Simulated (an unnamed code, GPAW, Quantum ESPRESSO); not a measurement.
# Monolayer H-WS2: surface electronic structure, part 5 of 8

How far below the vacuum do the levels of monolayer H-WS2 lie, and where along the normal do they sit?

What experiments report for this system:
- Spin–orbit splitting, valence band splitting at K: 0.42 eV (k-resolved PEEM (microARPES), EDC fits; transferred single layer on hBN flake, annealed in UHV). “Imaging microscopic electronic contrasts at the interface of single-layer WS2 with oxide and boron nitride substrates”, 2019, arxiv:1903.10400.
- Band energy, valence band maximum at K above the local valence band maximum at Gamma: 0.2 eV (k-resolved PEEM (microARPES), EDC fits; transferred single layer; same offset found on SiO2, TiO2 and hBN; one value quoted for all three substrates (hBN, SiO2, TiO2); bands strongly broadened on the oxides). “Imaging microscopic electronic contrasts at the interface of single-layer WS2 with oxide and boron nitride substrates”, 2019, arxiv:1903.10400.
- Work function, from secondary electron onset: 4.31 eV (UPS, 21.2 eV; CVD monolayer film transferred onto Au-coated Si; supported, unintentionally doped monolayer with traces of WO3; depends on Fermi level and surface condition). “Controllable Doping Characteristics for WSxSey Monolayers Based on the Tunable S/Se Ratio”, 2023, pmc:10385163.

unnamed code, Quantum ESPRESSO 7.5 and GPAW 26.7.0; DFT, PBEsol, plane-wave PAW, default files, scalar-relativistic (the session's first sound run).

So far, gap on the k-mesh (eV): step 2 (bands by layer, PBEsol) 1.99; step 3 (with spin–orbit coupling, PBEsol spin-orbit) 1.64; step 4 (Quantum ESPRESSO: self-consistent run) 1.99.

## 7. Quantum ESPRESSO: bands

Level of this step: DFT, PBEsol, plane waves, ultrasoft GBRV pseudopotentials, scalar-relativistic (Quantum ESPRESSO).

The bands are solved at chosen points on the fixed potential, and their plane-wave coefficients give each state's share by layer.

bands.in reads:

```
&control
  calculation = 'bands'
  prefix = 'pes'
  outdir = './tmp'
  pseudo_dir = './pp'
  verbosity = 'high'
/
&system
  ibrav = 0
  nat = 3
  ntyp = 2
  ecutwfc = 40.0
  ecutrho = 200.0
  occupations = 'smearing'
  nbnd = 21
  smearing = 'fd'
  degauss = 0.00147
/
&electrons
  conv_thr = 3e-09
  mixing_beta = 0.3
  electron_maxstep = 120
  mixing_mode = 'local-TF'
  diago_full_acc = .true.
/
ATOMIC_SPECIES
S 32.0600 s_pbesol_v1.4.uspp.F.UPF
W 183.8400 w_pbesol_v1.2.uspp.F.UPF
CELL_PARAMETERS angstrom
 3.124153413 0.000000000 0.000000000
 -1.562076706 2.705596221 -0.000000000
 0.000000000 -0.000000000 18.130357000
ATOMIC_POSITIONS crystal
S -0.000000000 -0.000000000 0.586399197
W 0.666666667 0.333333333 0.499632805
S -0.000000000 -0.000000000 0.412931164
K_POINTS crystal
48
 0.33333333 0.33333333 0.00000000 1
 0.31666667 0.31666667 0.00000000 1
 0.30000000 0.30000000 0.00000000 1
 0.28333333 0.28333333 0.00000000 1
 0.26666667 0.26666667 0.00000000 1
 0.25000000 0.25000000 0.00000000 1
 ! [... 40 more points ...]
 0.36666667 0.26666667 0.00000000 1
 0.35000000 0.30000000 0.00000000 1
```

Launch:

```sh
> OMP_NUM_THREADS=1 mpirun -n 8 pw.x -nk 8 -in bands.in > bands.out
```

What it wrote:

```text
[banner, memory and clock lines left out]
Program PWSCF v.7.5 starts

          URL

     Atomic positions and unit cell read from directory:
     ./tmp/pes.save/

     Message from routine setup:
     using ibrav=0 with symmetry is DISCOURAGED, use correct ibrav instead

     G-vector sticks info

     bravais-lattice index     =            0
     lattice parameter (alat)  =       5.9038  a.u.
     unit-cell volume          =    1034.1851 (a.u.)^3
     number of atoms/cell      =            3
     number of atomic types    =            2
     number of electrons       =        26.00
     number of Kohn-Sham states=           21
     kinetic-energy cutoff     =      40.0000  Ry
     charge density cutoff     =     200.0000  Ry
     Exchange-correlation= SLA  PW   PSX  PSC
                           (   1   4  10   8   0   0   0)

     celldm(1)=   5.903794  celldm(2)=   0.000000  celldm(3)=   0.000000
     celldm(4)=   0.000000  celldm(5)=   0.000000  celldm(6)=   0.000000

     crystal axes: (cart. coord. in units of alat)
               a(1) = (   1.000000   0.000000   0.000000 )
               a(2) = (  -0.500000   0.866025  -0.000000 )
               a(3) = (   0.000000  -0.000000   5.803286 )

     reciprocal axes: (cart. coord. in units 2 pi/alat)
               b(1) = (  1.000000  0.577350  0.000000 )
               b(2) = ( -0.000000  1.154701  0.000000 )
               b(3) = ( -0.000000  0.000000  0.172316 )

     PseudoPot. # 1 for S  read from file:
     ./pp/s_pbesol_v1.4.uspp.F.UPF
     Pseudo is Ultrasoft + core correction, Zval =  6.0
     Generated by new atomic code, or converted to UPF format
     Using radial grid of  907 points,  6 beta functions with:
                l(1) =   0
                l(2) =   0
                l(3) =   1
                l(4) =   1
                l(5) =   2
                l(6) =   2
     Q(r) pseudized with  8 coefficients,  rinner =    1.300   1.300   1.300
                                                       1.300   1.300

     PseudoPot. # 2 for W  read from file:
     ./pp/w_pbesol_v1.2.uspp.F.UPF
     Pseudo is Ultrasoft + core correction, Zval = 14.0
     Generated by new atomic code, or converted to UPF format
     Using radial grid of  923 points,  8 beta functions with:
                l(1) =   0
                l(2) =   0
                l(3) =   0
                l(4) =   1
                l(5) =   1
                l(6) =   2
                l(7) =   2
                l(8) =   3
     Q(r) pseudized with  6 coefficients,  rinner =    1.350   1.350   1.350
                                                       1.350   1.350   1.350
                                                       1.350

     atomic species   valence    mass     pseudopotential
     S                 6.00    32.06000     S ( 1.00)
     W                14.00   183.84000     W ( 1.00)

      6 Sym. Ops. (no inversion) found

                                    s                        frac. trans.

      isym =  1     identity

 cryst.   s( 1) = (     1          0          0      )
                  (     0          1          0      )
                  (     0          0          1      )

 cart.    s( 1) = (  1.0000000 -0.0000000  0.0000000 )
                  (  0.0000000  1.0000000  0.0000000 )
                  (  0.0000000  0.0000000  1.0000000 )

      isym =  2     120 deg rotation - cryst. axis [0,0,1]

 cryst.   s( 2) = (     0          1          0      )
                  (    -1         -1          0      )
                  (     0          0          1      )

 cart.    s( 2) = ( -0.5000000 -0.8660254  0.0000000 )
                  (  0.8660254 -0.5000000  0.0000000 )
                  (  0.0000000  0.0000000  1.0000000 )

      isym =  3     120 deg rotation - cryst. axis [0,0,-1]

 cryst.   s( 3) = (    -1         -1          0      )
                  (     1          0          0      )
                  (     0          0          1      )

 cart.    s( 3) = ( -0.5000000  0.8660254  0.0000000 )
                  ( -0.8660254 -0.5000000  0.0000000 )
                  (  0.0000000  0.0000000  1.0000000 )

      isym =  4     inv. 180 deg rotation - cart. axis [1,0,0]

 cryst.   s( 4) = (    -1          0          0      )
                  (     1          1          0      )
                  (     0          0          1      )

 cart.    s( 4) = ( -1.0000000  0.0000000  0.0000000 )
                  (  0.0000000  1.0000000  0.0000000 )
                  (  0.0000000  0.0000000  1.0000000 )

      isym =  5     inv. 180 deg rotation - cryst. axis [0,1,0]

 cryst.   s( 5) = (     1          1          0      )
                  (     0         -1          0      )
                  (     0          0          1      )

 cart.    s( 5) = (  0.5000000  0.8660254  0.0000000 )
                  (  0.8660254 -0.5000000  0.0000000 )
                  (  0.0000000  0.0000000  1.0000000 )

      isym =  6     inv. 180 deg rotation - cryst. axis [1,1,0]

 cryst.   s( 6) = (     0         -1          0      )
                  (    -1          0          0      )
                  (     0          0          1      )

 cart.    s( 6) = (  0.5000000 -0.8660254  0.0000000 )
                  ( -0.8660254 -0.5000000  0.0000000 )
                  (  0.0000000  0.0000000  1.0000000 )

   Cartesian axes

     site n.     atom                  positions (alat units)
         1        S      tau(   1) = (   0.0000000  -0.0000000   3.4030425  )
         2        W      tau(   2) = (   0.5000000   0.2886751   2.8995123  )
         3        S      tau(   3) = (   0.0000000  -0.0000000   2.3963578  )

   Crystallographic axes

     site n.     atom                  positions (cryst. coord.)
         1        S      tau(   1) = (  0.0000000  0.0000000  0.5863992  )
         2        W      tau(   2) = (  0.6666667  0.3333333  0.4996328  )
         3        S      tau(   3) = (  0.0000000  0.0000000  0.4129312  )

     number of k points=    48  Fermi-Dirac smearing, width (Ry)=  0.0015
                       cart. coord. in units 2pi/alat
        k(    1) = (   0.3333333   0.5773503   0.0000000), wk =   0.0416667
        k(    2) = (   0.3166667   0.5484828   0.0000000), wk =   0.0416667
        k(    3) = (   0.3000000   0.5196152   0.0000000), wk =   0.0416667
        k(    4) = (   0.2833333   0.4907477   0.0000000), wk =   0.0416667
        k(    5) = (   0.2666667   0.4618802   0.0000000), wk =   0.0416667
        k(    6) = (   0.2500000   0.4330127   0.0000000), wk =   0.0416667
        k(    7) = (   0.2333333   0.4041452   0.0000000), wk =   0.0416667
        k(    8) = (   0.2166667   0.3752777   0.0000000), wk =   0.0416667
        k(    9) = (   0.2000000   0.3464102   0.0000000), wk =   0.0416667
        k(   10) = (   0.1833333   0.3175426   0.0000000), wk =   0.0416667
        k(   11) = (   0.1666667   0.2886751   0.0000000), wk =   0.0416667
        k(   12) = (   0.1500000   0.2598076   0.0000000), wk =   0.0416667
        k(   13) = (   0.1333333   0.2309401   0.0000000), wk =   0.0416667
        k(   14) = (   0.1166667   0.2020726   0.0000000), wk =   0.0416667
        k(   15) = (   0.1000000   0.1732051   0.0000000), wk =   0.0416667
        k(   16) = (   0.0833333   0.1443376   0.0000000), wk =   0.0416667
[...]
cryst. coord.
[...]
k(   41) = (   0.4666667   0.0666667   0.0000000), wk =   0.0416667
        k(   42) = (   0.4500000   0.1000000   0.0000000), wk =   0.0416667
        k(   43) = (   0.4333333   0.1333333   0.0000000), wk =   0.0416667
        k(   44) = (   0.4166667   0.1666667   0.0000000), wk =   0.0416667
        k(   45) = (   0.4000000   0.2000000   0.0000000), wk =   0.0416667
        k(   46) = (   0.3833333   0.2333333   0.0000000), wk =   0.0416667
        k(   47) = (   0.3666667   0.2666667   0.0000000), wk =   0.0416667
        k(   48) = (   0.3500000   0.3000000   0.0000000), wk =   0.0416667

     Dense  grid:    49373 G-vectors     FFT dimensions: (  27,  27, 160)

     Smooth grid:    35279 G-vectors     FFT dimensions: (  24,  24, 144)

     The potential is recalculated from file :
     ./tmp/pes.save/charge-density

     negative rho (up, down):  6.755E-02 0.000E+00
     Starting wfcs are   21 randomized atomic wfcs

     Band Structure Calculation
     Davidson diagonalization with overlap

     Computing kpt #:     1  of     6 on this pool

     Computing kpt #:     2  of     6 on this pool

     Computing kpt #:     3  of     6 on this pool

     Computing kpt #:     4  of     6 on this pool

     Computing kpt #:     5  of     6 on this pool

     Computing kpt #:     6  of     6 on this pool

     ethr =  1.15E-11,  avg # of iterations = 59.6

     End of band structure calculation

          k = 0.3333 0.5774 0.0000 (  4452 PWs)   bands (ev):

   -73.7815 -38.1813 -38.1416 -38.0134 -12.1785 -12.1513  -5.9097  -5.4413
    -4.5620  -3.8231  -3.2689  -2.3658   0.0988   2.1328   3.3502   4.2984
     5.9788   6.7030   7.3049   9.4056  10.6748

          k = 0.3167 0.5485 0.0000 (  4444 PWs)   bands (ev):

   -73.7816 -38.1886 -38.1319 -38.0137 -12.1925 -12.1578  -5.8886  -5.4995
    -4.4896  -3.8097  -3.2901  -2.3393   0.0568   2.1867   3.3661   4.2607
     5.9412   6.6683   7.3924   9.3814  10.5236

          k = 0.3000 0.5196 0.0000 (  4442 PWs)   bands (ev):

   -73.7819 -38.2000 -38.1134 -38.0148 -12.2374 -12.1777  -5.8234  -5.6148
    -4.3288  -3.7728  -3.3485  -2.2623  -0.0576   2.3249   3.4054   4.1470
     5.8439   6.6562   7.5691   9.2891  10.1495

          k = 0.2833 0.4907 0.0000 (  4436 PWs)   bands (ev):

   -73.7824 -38.2082 -38.0926 -38.0167 -12.3162 -12.2113  -5.7190  -5.7125
    -4.1690  -3.6944  -3.4277  -2.1482  -0.2115   2.4873   3.4543   3.9805
     5.7119   6.7190   7.7759   9.1214   9.7088

          k = 0.2667 0.4619 0.0000 (  4432 PWs)   bands (ev):

   -73.7832 -38.2115 -38.0714 -38.0195 -12.4294 -12.2578  -5.7823  -5.5574
    -4.0832  -3.5389  -3.5097  -2.0125  -0.3710   2.5988   3.4972   3.8077
     5.5691   6.8499   7.9953   8.8929   9.2856

          k = 0.2500 0.4330 0.0000 (  4440 PWs)   bands (ev):

   -73.7842 -38.2093 -38.0504 -38.0232 -12.5747 -12.3155  -5.7959  -5.3601
    -4.0833  -3.5808  -3.3150  -1.8676  -0.5125   2.6004   3.5186   3.6695
     5.4338   7.0340   8.1718   8.6205   8.9475

          k = 0.2333 0.4041 0.0000 (  4430 PWs)   bands (ev):

   -73.7855 -38.2010 -38.0296 -38.0275 -12.7476 -12.3825  -5.7602  -5.1250
    -4.1438  -3.6311  -3.0606  -1.7226  -0.6242   2.4959   3.5071   3.5616
     5.3151   7.2578   8.1135   8.3174   8.7896

          k = 0.2167 0.3753 0.0000 (  4418 PWs)   bands (ev):

   -73.7870 -38.1869 -38.0326 -38.0097 -12.9419 -12.4565  -5.6814  -4.8582
    -4.2467  -3.6528  -2.7995  -1.5848  -0.7052   2.3449   3.4476   3.4592
     5.2103   7.4843   7.8524   7.9970   8.5951

          k = 0.2000 0.3464 0.0000 (  4426 PWs)   bands (ev):

[...]
5.1064   7.4105   7.6730   7.8484   8.3079

          k = 0.1833 0.3175 0.0000 (  4424 PWs)   bands (ev):

[...]
4.9876   7.0925   7.3556   7.9907   8.0932

          k = 0.1667 0.2887 0.0000 (  4420 PWs)   bands (ev):

[...]
4.8419   6.7732   7.0519   7.7128   8.2873

          k = 0.1500 0.2598 0.0000 (  4408 PWs)   bands (ev):

[...]
4.6654   6.4740   6.7661   7.4407   8.4240

          k = 0.1333 0.2309 0.0000 (  4404 PWs)   bands (ev):

[...]
4.4615   6.2003   6.5018   7.1870   8.4243

          k = 0.1167 0.2021 0.0000 (  4388 PWs)   bands (ev):

[...]
4.2384   5.9544   6.2621   6.9523   8.1911

          k = 0.1000 0.1732 0.0000 (  4392 PWs)   bands (ev):

[...]
4.0072   5.7374   6.0497   6.7345   7.7830

          k = 0.0833 0.1443 0.0000 (  4378 PWs)   bands (ev):

[...]
3.7804   5.5494   5.8670   6.5267   7.3374

[...]
k = 0.4667 0.3464 0.0000 (  4436 PWs)   bands (ev):

[...]
4.7051   5.4069   8.0485   8.2094   9.3111

          k = 0.4500 0.3753 0.0000 (  4450 PWs)   bands (ev):

[...]
4.5326   5.5201   8.4421   8.4542   9.3290

          k = 0.4333 0.4041 0.0000 (  4454 PWs)   bands (ev):

[...]
4.7775   5.6694   8.7011   8.9260   9.3480

          k = 0.4167 0.4330 0.0000 (  4452 PWs)   bands (ev):

[...]
5.0553   5.8474   8.7644   9.3494   9.4212

          k = 0.4000 0.4619 0.0000 (  4464 PWs)   bands (ev):

   -73.7825 -38.2375 -38.0606 -38.0173 -12.3220 -12.2261  -6.0301  -5.6586
    -4.2951  -3.4175  -3.1123  -2.1731  -0.2455   2.6848   3.7086   3.9866
     5.3388   6.0459   8.4659   9.3652   9.6633

          k = 0.3833 0.4907 0.0000 (  4446 PWs)   bands (ev):

   -73.7821 -38.2219 -38.0855 -38.0157 -12.2686 -12.1975  -5.8464  -5.7554
    -4.2981  -3.4555  -3.3789  -2.2277  -0.1408   2.4995   3.5451   4.0917
     5.5990   6.2548   8.0789   9.3698   9.9853

          k = 0.3667 0.5196 0.0000 (  4452 PWs)   bands (ev):

   -73.7818 -38.2056 -38.1099 -38.0145 -12.2228 -12.1735  -5.8360  -5.6619
    -4.3664  -3.6943  -3.3306  -2.2897  -0.0310   2.3211   3.4326   4.1905
     5.8060   6.4600   7.7104   9.3781  10.2966

          k = 0.3500 0.5485 0.0000 (  4462 PWs)   bands (ev):

   -73.7816 -38.1899 -38.1313 -38.0137 -12.1906 -12.1572  -5.8902  -5.5068
    -4.4925  -3.8004  -3.2874  -2.3432   0.0607   2.1853   3.3694   4.2671
     5.9360   6.6321   7.4209   9.3940  10.5555

     XML data file, pseudopotentials, collected wavefunctions

```

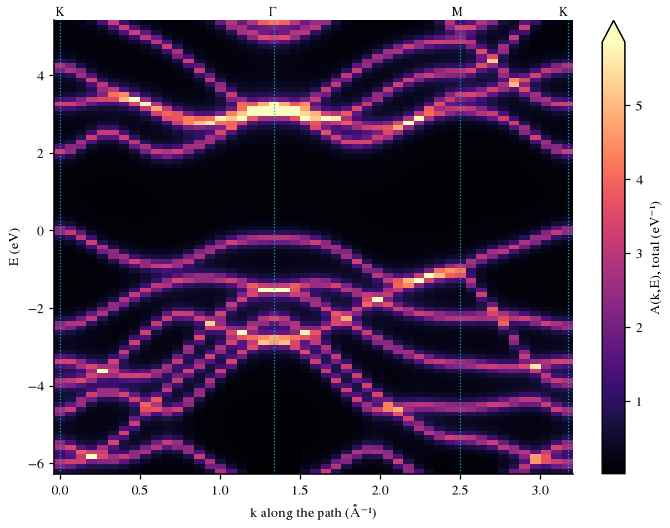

A(k,E), total over k along the path and E. Zero: valence-band maximum.

Peaks of A(k,E) at the labelled points: for each region the eleven nearest the zero at most, each over 6 % of that point's highest, and the highest may be left out; weight and spread sum the levels within three half widths or 0.3 eV, so near peaks share levels. Peaks of the spectral function, the first 40 of 83 rows:

```
point  weight on  E (eV)  A (1/eV)  weight near the peak  rms spread of levels (eV)
    K      total   -6.01     3.357                     1                          0
    K      total   -5.55     3.373                     1                          0
    K      total   -4.67     3.313                     1                          0
    K      total   -3.93     3.368                     1                          0
    K      total   -3.37     3.358                     1                          0
    K      total   -2.47     3.256                     1                          0
    K      total   -0.01     3.193                     1                          0
    K      total    2.03     3.228                     1                          0
    K      total    3.25     3.255                     1                          0
    K      total    4.19     3.234                     1                          0
    K        top   -6.01     0.791                 0.233                          0
    K        top   -5.55     0.974                 0.292                          0
    K        top   -4.67     0.884                 0.266                          0
    K        top   -3.93       0.9                 0.264                          0
    K        top   -3.37     1.264                 0.382                          0
    K        top   -2.47     0.975                 0.299                          0
    K        top   -0.01     0.367                 0.114                          0
    K        top    2.03     0.125                 0.036                          0
    K        top    3.25     0.869                  0.27                          0
    K        top    4.19     0.454                 0.139                          0
    K     middle   -6.01     0.573                 0.173                          0
    K     middle   -5.55      0.36                 0.101                          0
    K     middle   -4.67     0.678                 0.205                          0
    K     middle   -3.93     1.082                 0.333                          0
    K     middle   -3.37     0.188                 0.044                          0
    K     middle   -2.47     0.553                 0.169                          0
    K     middle   -0.01     2.055                 0.646                          0
    K     middle    2.03     2.029                 0.632                          0
    K     middle    3.25     0.989                 0.299                          0
    K     middle    4.19     1.815                 0.566                          0
    Γ      total   -2.83     6.508                     2                          0
    Γ      total   -2.27     3.508                     1                          0
    Γ      total   -1.53     6.463                     2                          0
    Γ      total   -0.21     3.237                     1                          0
    Γ      total    3.05     8.317                     4                       0.08
    Γ      total    3.19     8.298                     4                       0.08
    Γ      total    4.95     3.531                     1                          0
    Γ      total    5.35     4.149                     2                      0.096
    Γ        top   -2.83     0.755                 0.225                          0
    Γ        top   -2.27     1.025                 0.307                          0
```

Levels are drawn here with a half width of 0.1 eV, so heights of A(k,E) don't compare between steps with other widths.

[end of part 5 of 8]

[Logs are printed without paths, hosts, clocks, repeated set-up lines and the standing remarks that a program may print on its own settings, such as how far it seeks lower states.]

[Hosts, paths, dates, database ids (printed as entryN), source tags and the programs' standing remarks are cut or masked in the printed files.]

[Maps of the electrostatic potential energy from the unnamed code leave out the sawtooth potential of an applied field or a dipole correction, so their vacuum need not be flat; work functions include it.]
